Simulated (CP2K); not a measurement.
# revPBE-D3(BJ)/TZV2P-MOLOPT-PBE-GTH (core potential) run of SiS (SMILES [Si-]#[S+])

What is the vertical ionisation energy of SiS at revPBE-D3(BJ)/TZV2P-MOLOPT-PBE-GTH (core potential)? 

The results are computed with CP2K 2026.2.

2 further runs of the same task are left out: 1 that didn't finish, 1 set aside as unsound or not needed.

**Experimental background.**

NIST CCCBDB quotes, for the gas: dipole moment 1.73 D.

The results are compared with them further down.

## 1. Starting point

SiS has 2 atoms, charge 0, and is taken as a singlet. SMILES: `[Si-]#[S+]`. The bond length is the measured one.

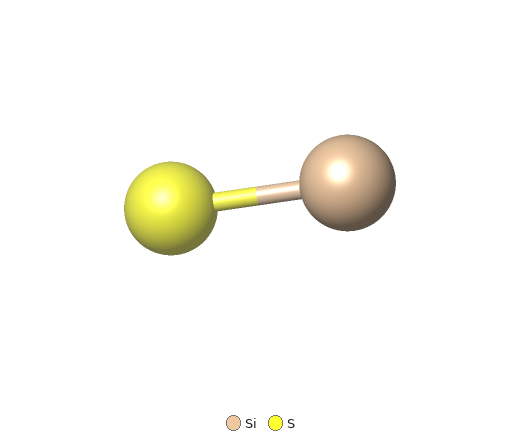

Viewed from a chosen angle; silicon light orange, sulfur yellow.

## 2. The energy at revPBE-D3(BJ)/TZV2P-MOLOPT-PBE-GTH (core potential)

Input file calc.inp:

```
&FORCE_EVAL
  METHOD QS
  &DFT
    BASIS_SET_FILE_NAME BASIS_MOLOPT_UZH
    POTENTIAL_FILE_NAME POTENTIAL_UZH
    &QS
      METHOD GPW
      EPS_DEFAULT 1.0E-10
    &END
    &MGRID
      CUTOFF 400
      REL_CUTOFF 50
      NGRIDS 4
    &END
    &POISSON
      PERIODIC NONE
      POISSON_SOLVER MULTIPOLE
    &END
    &SCF
      SCF_GUESS ATOMIC
      EPS_SCF 1.0E-06
      MAX_SCF 40
      &OT
        MINIMIZER DIIS
        PRECONDITIONER FULL_ALL
      &END
      &OUTER_SCF
        EPS_SCF 1.0E-06
        MAX_SCF 8
      &END
    &END
    &XC
      &XC_FUNCTIONAL
        &PBE
          PARAMETRIZATION REVPBE
        &END
      &END
      &VDW_POTENTIAL
        POTENTIAL_TYPE PAIR_POTENTIAL
        &PAIR_POTENTIAL
          TYPE DFTD3(BJ)
          PARAMETER_FILE_NAME dftd3.dat
          REFERENCE_FUNCTIONAL revPBE
          R_CUTOFF 15
        &END
      &END
    &END
    &PRINT
      &MOMENTS
        PERIODIC F
        REFERENCE COM
        MAX_MOMENT 1
      &END
      &MO_CUBES
        NLUMO 1
        NHOMO -1
        WRITE_CUBE F
      &END
      &HIRSHFELD OFF
      &END
    &END
  &END
  &SUBSYS
    &CELL
      ABC 7 7 8.9
      PERIODIC NONE
    &END
    &COORD
      Si     3.500000     3.500000     3.485340
      S      3.500000     3.500000     5.414660
    &END
    &KIND Si
      BASIS_SET TZV2P-MOLOPT-PBE-GTH-q4
      POTENTIAL GTH-PBE-q4
    &END
    &KIND S
      BASIS_SET TZV2P-MOLOPT-PBE-GTH-q6
      POTENTIAL GTH-PBE-q6
    &END
  &END
&END

&GLOBAL
  PROJECT calc
  RUN_TYPE ENERGY
  PRINT_LEVEL MEDIUM
&END
```

Started as:

```console
$ OMP_NUM_THREADS=1 cp2k.psmp calc.inp > calc.out
```

Log:

```text
CP2K| version string:                                       CP2K version 2026.2
[...]
 GLOBAL| Method name                                                        CP2K
[...]
 GLOBAL| Run type                                                         ENERGY
[...]
 DFT| Spin restricted Kohn-Sham (RKS) calculation                            RKS
 DFT| Multiplicity                                                             1
[...]
 DFT| Charge                                                                   0
[...]
 FUNCTIONAL| PBE:
[...]
 QS| Method:                                                                 GPW
[...]
 QS| Density cutoff [a.u.]:                                                200.0
[...]
 QS| Relative density cutoff [a.u.]:                                        25.0
[...]
                             - Atoms:                                          2
[...]
                             - Spherical basis functions:                     58
[...]
 Number of electrons:                                                         10
[...]
     1 OT DIIS     0.15E+00    1.1     0.18550272       -13.4083071389 -1.34E+01
[...]
    24 OT DIIS     0.15E+00    0.8     0.00000097       -14.1350160471 -7.84E-11
  *** SCF run converged in    24 steps ***
[...]
  Overlap energy of the core charge distribution:               0.00000001354898
  Self energy of the core charge distribution:                -34.43133276229041
  Core Hamiltonian energy:                                      7.41209666466942
  Hartree energy:                                              16.23469596771577
  Exchange-correlation energy:                                 -3.34701397614269
  Dispersion energy:                                           -0.00346195462814
  Total energy:                                               -14.13501604712707
[...]
                     Mulliken Population Analysis
 #  Atom  Element  Kind  Atomic population                           Net charge
       1     Si       1          3.722983                              0.277017
       2     S        2          6.277017                             -0.277017
 # Total charge                             10.000000                 -0.000000
[...]
  Dipole moment [Debye]
    X=  0.1521750E-05 Y= -0.1601389E-05 Z= -0.1379628E+01  Total=      1.3796282
[...]
 HOMO - LUMO gap [eV] :    3.856011
 ENERGY| Total FORCE_EVAL ( QS ) energy [hartree]            -14.135016047127070
[...]
```

Wall time 22 s (1 thread of Intel Xeon at 2.70GHz, shared host); peak memory 0.5 GiB.

## 3. The doublet cation

Input file job.inp:

```
&GLOBAL
  PROJECT job
  RUN_TYPE ENERGY
  PRINT_LEVEL MEDIUM
&END GLOBAL

&FORCE_EVAL
  METHOD QS
  &DFT
    BASIS_SET_FILE_NAME BASIS_MOLOPT_UZH
    POTENTIAL_FILE_NAME POTENTIAL_UZH
    CHARGE 1
    MULTIPLICITY 2
    UNRESTRICTED_KOHN_SHAM T
    # Quickstep
    &QS
      METHOD GPW
      EPS_DEFAULT 1.0E-10
    &END QS
    # plane-wave cutoff in Ry
    &MGRID
      CUTOFF 400
      REL_CUTOFF 50
      NGRIDS 4
    &END MGRID
    &POISSON
      PERIODIC NONE
      POISSON_SOLVER MULTIPOLE
    &END POISSON
    # SCF settings
    &SCF
      SCF_GUESS ATOMIC
      EPS_SCF 1.0E-06
      MAX_SCF 30
      &OT
        MINIMIZER DIIS
        PRECONDITIONER FULL_ALL
      &END OT
      &OUTER_SCF
        EPS_SCF 1.0E-06
        MAX_SCF 10
      &END OUTER_SCF
    &END SCF
    &XC
      &XC_FUNCTIONAL
        &PBE
          PARAMETRIZATION REVPBE
        &END PBE
      &END XC_FUNCTIONAL
      &VDW_POTENTIAL
        POTENTIAL_TYPE PAIR_POTENTIAL
        &PAIR_POTENTIAL
          TYPE DFTD3(BJ)
          PARAMETER_FILE_NAME dftd3.dat
          REFERENCE_FUNCTIONAL revPBE
          R_CUTOFF 15
        &END PAIR_POTENTIAL
      &END VDW_POTENTIAL
    &END XC
    # extra output
    &PRINT
      &MOMENTS
        PERIODIC F
        REFERENCE COM
        MAX_MOMENT 1
      &END MOMENTS
      &MO_CUBES
        NLUMO 1
        NHOMO -1
        WRITE_CUBE F
      &END MO_CUBES
      &HIRSHFELD OFF
      &END HIRSHFELD
    &END PRINT
  &END DFT
  # atoms, cell and kinds
  &SUBSYS
    &CELL
      ABC 7 7 8.9
      PERIODIC NONE
    &END CELL
    &COORD
      UNIT bohr
      Si     0.0000000     0.0000000     0.0000000
      S      0.0000000     0.0000000     3.6458883
    &END COORD
    &TOPOLOGY
      &CENTER_COORDINATES
      &END CENTER_COORDINATES
    &END TOPOLOGY
    &KIND Si
      BASIS_SET TZV2P-MOLOPT-PBE-GTH-q4
      POTENTIAL GTH-PBE-q4
    &END KIND
    &KIND S
      BASIS_SET TZV2P-MOLOPT-PBE-GTH-q6
      POTENTIAL GTH-PBE-q6
    &END KIND
  &END SUBSYS
&END FORCE_EVAL
```

Started as:

```console
$ OMP_NUM_THREADS=1 cp2k.psmp -i job.inp -o job.out
```

Log:

```text
CP2K| version string:                                       CP2K version 2026.2
[...]
 GLOBAL| Method name                                                        CP2K
[...]
 GLOBAL| Run type                                                         ENERGY
[...]
 DFT| Spin unrestricted (spin-polarized) Kohn-Sham calculation               UKS
 DFT| Multiplicity                                                             2
[...]
 DFT| Charge                                                                   1
[...]
 FUNCTIONAL| PBE:
[...]
 QS| Method:                                                                 GPW
[...]
 QS| Density cutoff [a.u.]:                                                200.0
[...]
 QS| Relative density cutoff [a.u.]:                                        25.0
[...]
                             - Atoms:                                          2
[...]
                             - Spherical basis functions:                     58
[...]
 Number of electrons:                                                          5
[...]
     1 OT DIIS     0.15E+00    1.3     0.14336535       -12.7994512875 -1.28E+01
[...]
    13 OT DIIS     0.15E+00    1.5     0.00000094       -13.7619569664 -8.87E-10
  *** SCF run converged in    13 steps ***
[...]
  Overlap energy of the core charge distribution:               0.00000001354872
  Self energy of the core charge distribution:                -34.43133276229041
  Core Hamiltonian energy:                                      7.13377604950085
  Hartree energy:                                              16.60894908292282
  Exchange-correlation energy:                                 -3.06988739548242
  Dispersion energy:                                           -0.00346195455993
  Total energy:                                               -13.76195696636036
[...]
                     Mulliken Population Analysis
 #  Atom  Element  Kind  Atomic population (alpha,beta) Net charge  Spin moment
       1     Si       1         1.895858     1.271399     0.832743     0.624460
       2     S        2         3.104142     2.728601     0.167257     0.375540
 # Total charge and spin        5.000000     4.000000     1.000000     1.000000
[...]
  Dipole moment [Debye]
    X= -0.1137117E-03 Y=  0.1797349E-03 Z= -0.3376729E+01  Total=      3.3767292
[...]
 HOMO - LUMO gap [eV] :    0.539106
 ENERGY| Total FORCE_EVAL ( QS ) energy [hartree]            -13.761956966360364
[...]
```

Wall time 66 s (1 thread of Intel Xeon at 2.70GHz, shared host); peak memory 0.6 GiB.

## 4. Results

Level: revPBE-D3(BJ)/TZV2P-MOLOPT-PBE-GTH (core potential).

| quantity | value |
| --- | --- |
| singlet SiS: total energy | -14.13502 Eh |
| singlet SiS: dipole moment | 1.38 D |
| singlet SiS: HOMO energy | -6.73 eV |
| singlet SiS: LUMO energy | -2.88 eV |
| singlet SiS: HOMO–LUMO gap | 3.86 eV |
| singlet SiS: dispersion energy | -9.09 kJ/mol |
| doublet cation: total energy | -13.76196 Eh |
| doublet cation: HOMO energy (highest over α and β) | -14.03 eV |
| doublet cation: LUMO energy (lowest over α and β) | -13.49 eV |
| doublet cation: dispersion energy | -9.09 kJ/mol |
| doublet cation: ⟨S²⟩ | 0.758 |
| vertical ionisation energy (to the doublet cation) | 10.151 eV |

**Reading.** Removing an electron at fixed nuclei costs 10.15 eV (234 kcal/mol). The negative HOMO energy of the first species, 6.73 eV, lies 3.42 eV below that difference. At revPBE-D3(BJ)/TZV2P-MOLOPT-PBE-GTH: Experiment gives 1.73 D for the dipole moment (NIST CCCBDB), so the computed value is 0.35 D (20 %) too low.
